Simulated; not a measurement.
# A series of single points on TiO₂

System: TiO₂ (R-3m, 3 atoms in the cell).
Method: DFT PBE+U+D3(BJ), scalar-relativistic, plane waves, PAW, PAW set soft_1, Ueff = 4 eV on Ti d, no spin polarisation.

The 5 runs differ only in the geometry, by a strain of the cell at fixed fractional positions. Against run 3, the strain is εxx = −0.13 η, εyy = −0.13 η and εzz = η. The structure derives from a Materials Project entry.

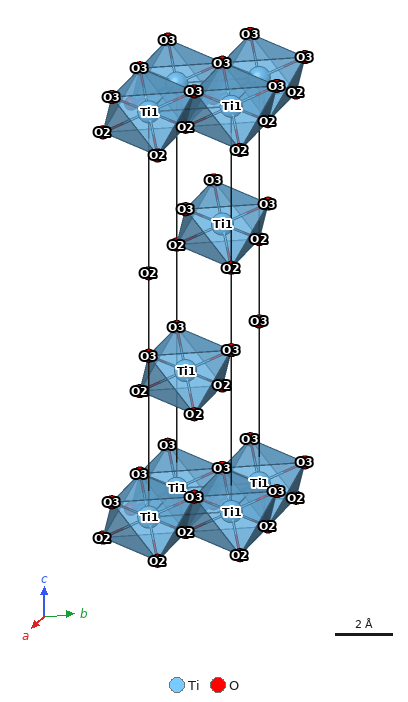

Figure 1. The structure of run 3 (polyhedral view of the cell 3 times as large as that of the calculation, set on its symmetry axes, seen at an oblique angle; polyhedra are completed across the faces of the cell; atoms are numbered from 1 in the order of the input).

**Input of run 3**
```yaml
crystal:
  lattice:
    - [1.4933198129, 0.862168596, 5.1642981317]
    - [-1.4933198129, 0.862168596, 5.1642981317]
    - [0.0, -1.724337192, 5.1642981317]
  atoms:
    - { symbol: Ti, position: [0.0, 0.0, 0.0] }
    - { symbol: O, position: [0.6017580785, 0.6017580785, 0.6017580785] }
    - { symbol: O, position: [0.3982419215, 0.3982419215, 0.3982419215] }
basis:
  ecutwfc: 520.0
kpoints:
  mp_grid: { grid: [12, 12, 12] }
hamiltonian:
  xc: pbe
  pseudopotentials: { kind: paw, paw: { folder: soft_1 } }
  dispersion: d3bj
  hubbard: { sites: [{ species: Ti, l: d, u_eff: 4.0 }] }
scf:
  occupations: { method: gaussian, width: 0.05 }
output:
  forces: true
  stress: true
  eigenvalues: true
```

Command:
```bash
dft run input.yaml --threads 1 --pin off --max-ram 2048MiB --backend cpu --events-out ev --progress --plain --runs-dir out
```

Run 4 differs from it as follows:
```diff
-    - [1.4933198129, 0.862168596, 5.1642981317]
-    - [-1.4933198129, 0.862168596, 5.1642981317]
-    - [0.0, -1.724337192, 5.1642981317]
+    - [1.481974416, 0.855618328, 5.4455643908]
+    - [-1.481974416, 0.855618328, 5.4455643908]
+    - [0.0, -1.711236656, 5.4455643908]
```

**Results, with one run withheld**

```tsv
run	strain parameter η (%)	free energy per atom, from the lowest run given (meV)	pressure (GPa)	gap on the mesh (eV)
1	−14.9710	46.33	8.31	2.71
2	−10.2045	0.00	3.75	2.83
3	0.0000	0.74	−3.15	3.00
4	5.4546	?	?	?
5	11.1549	133.63	−8.03	2.75
```

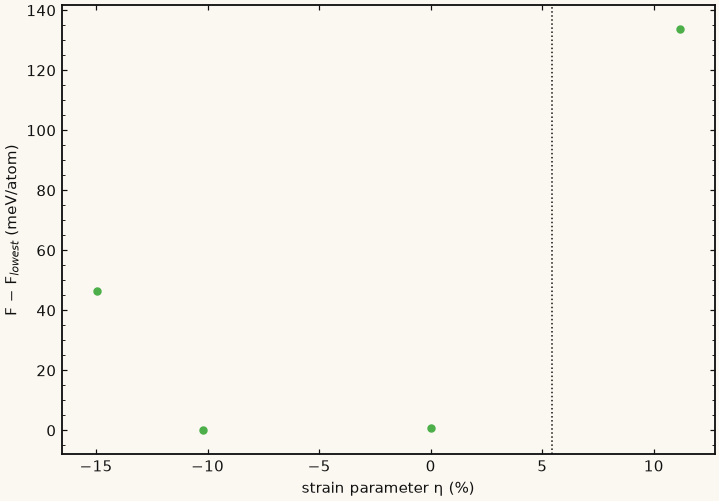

Figure 2. Free energy per atom of the runs given; the dotted line marks run 4.

Fit the runs given and predict run 4.

A quadratic polynomial in the coordinate, fitted to the 4 runs given, misses them by at most 2.32 meV per atom. With x = η + 3.5051, it reads F = −13.243 + 1.5563 x + 0.57904 x² (meV per atom). At run 4 it gives 47.18 meV per atom, and the run itself gives 49.52. The fit has its minimum at η = −4.8490 %. So low a polynomial doesn't follow these energies more closely. The gap on the mesh lies between 2.71 eV (run 1) and 3.00 eV (run 3); run 4 has 2.90 eV. These are gaps of this functional on this mesh, which can miss the band edges; they aren't the measured gap.

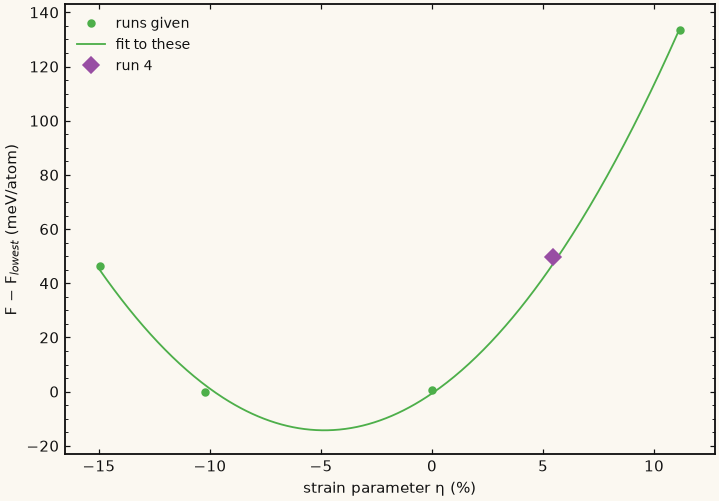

Figure 3. The fit and the withheld run.

**Output, shortened to warnings, some set-up lines, iterations and results (run 4)**
```
Basis set: ecut = 520 eV, 1113 PW (Γ), FFT grids on a1−a3, a2−a3, a3, exchange–correlation on 48×48×90 points (8 copies of the dense FFT grid, shifted against one another)
Symmetry: 12 space group operations
k-points: 189 of 1728
Initial density: superposition of atomic densities (chi_scale 0.1, normalization cell, long waves of neutral atoms under a Hubbard term (reshape's long-wave potential 0.16 eV rms, cloud 2.26 Å wide))
[...]
SCF iter   1: F=—  HF=-3635.592455 eV  |F-HF|=—  |Δ(HF+E_count)|=         —  Δρ=5.65e-2  dr2=1.63e0  ethr=3.10e-3  ⟨swp⟩=6.1  Hψ=14870  notcnv=0
SCF iter   2: F=—  HF=-3635.358740 eV  |F-HF|=—  |Δ(HF+E_count)|=   2.34e-1  Δρ=4.47e-2  dr2=5.78e-1  ethr=3.10e-3  ⟨swp⟩=2.9  Hψ=7101  notcnv=0
SCF iter   3: F=—  HF=-3635.476829 eV  |F-HF|=—  |Δ(HF+E_count)|=   1.18e-1  Δρ=4.02e-2  dr2=8.55e-1  ethr=2.41e-3  ⟨swp⟩=2.1  Hψ=5271  notcnv=0
SCF iter   4: F=—  HF=-3635.350027 eV  |F-HF|=—  |Δ(HF+E_count)|=   1.27e-1  Δρ=9.78e-3  dr2=1.56e-2  ethr=2.41e-3  ⟨swp⟩=2.0  Hψ=5292  notcnv=0
SCF iter   5: F=—  HF=-3635.368047 eV  |F-HF|=—  |Δ(HF+E_count)|=   1.80e-2  Δρ=3.72e-3  dr2=7.69e-3  ethr=6.49e-5  ⟨swp⟩=2.4  Hψ=5388  notcnv=0
SCF iter   6: F=—  HF=-3635.367061 eV  |F-HF|=—  |Δ(HF+E_count)|=   9.86e-4  Δρ=1.50e-3  dr2=1.29e-3  ethr=3.21e-5  ⟨swp⟩=2.1  Hψ=4781  notcnv=0
SCF iter   7: F=—  HF=-3635.366872 eV  |F-HF|=—  |Δ(HF+E_count)|=   1.89e-4  Δρ=5.62e-4  dr2=1.74e-4  ethr=5.38e-6  ⟨swp⟩=2.0  Hψ=3278  notcnv=0
SCF iter   8: F=—  HF=-3635.366845 eV  |F-HF|=—  |Δ(HF+E_count)|=   2.72e-5  Δρ=5.40e-5  dr2=1.84e-6  ethr=7.24e-7  ⟨swp⟩=2.1  Hψ=3495  notcnv=0
SCF iter   9: F=—  HF=-3635.366835 eV  |F-HF|=—  |Δ(HF+E_count)|=   9.93e-6  Δρ=6.11e-6  dr2=1.70e-8  ethr=4.17e-10  ⟨swp⟩=4.2  Hψ=14760  notcnv=0
SCF iter  10: F=-3635.366835 eV  HF=-3635.366835 eV  |F-HF|=9.96e-10  |Δ(HF+E_count)|=   1.03e-9  Δρ=1.65e-6  dr2=1.09e-9  ethr=7.06e-11  ⟨swp⟩=2.2  Hψ=10831  notcnv=0
SCF 1 converged in 10 iterations: F = -3635.366835 eV  dr2 = 1.09e-9
SCF converged after 10 iterations
Free energy (F): -3635.366835 eV
Harris-Foulkes:  -3635.366835 eV  (|F-HF|=9.96e-10)
Internal energy: -3635.366835 eV  (E = F + TS)
E sigma→0 (E₀):  -3635.366835 eV
Fermi energy:    5.985160 eV
--- Per-component energies (eV) ---
  E_band       = -298.680307
  E_kinetic    = 611.923133
  E_local      = -2567.730559  (includes V_loc(G=0)·N_el)
  E_nonlocal   = 160.066237
  E_hartree    = 1038.890964
  E_xc         = -259.785463
  E_vxc        = -328.647686  (∫ρ·V_xc dr)
  E_hubbard    = 3.236517  (on-site DFT+U / exact-exchange correction)
  E_vhub       = 2.196200  (the Hubbard potential's part of the band-sum identity)
  E_paw        = -1363.501424  (= ΣΔE_a)
  E_vpaw       = -254.270955  (= ΣTr[D̂ρ^β])
  E_aug_tail   = 0.000387  (compensation charges beyond the density's cutoff)
  E_ewald      = -1257.931865
  E_disp       = -0.534759  (pairwise vdW)
  E_smearing   = -0.000000  (= −TS)
  E_closure    = -0.000000  (closes the sum)
  Σ components = -3635.366835   (vs F -3635.366835, Δ=0.00e0)
--- Forces (eV/Å), atoms counted from 1 ---
  atom   1  Ti     0.00000000     0.00000000    -0.00000000
  atom   2  O      0.00000000     0.00000000     1.63124642
  atom   3  O     -0.00000000    -0.00000000    -1.63124642
  max |Σ_I F_I| component: 4.44e-16 eV/Å
--- Stress (GPa, compression-positive) ---
       -1.266753      -0.000000      -0.000000
       -0.000000      -1.266753       0.000000
       -0.000000       0.000000     -14.875573
  P = ⅓ Tr σ = -5.8030 GPa (-58.030 kbar)
Occupation matrices written to [file]
```

Cost: 5 timed runs behind this (PBE+U+D3(BJ) single point; inputs of 3 atoms) took 21 to 28 s of wall time each (median 25 s), on one thread of Arm Neoverse N1. The hosts were shared, and the program was a development build.
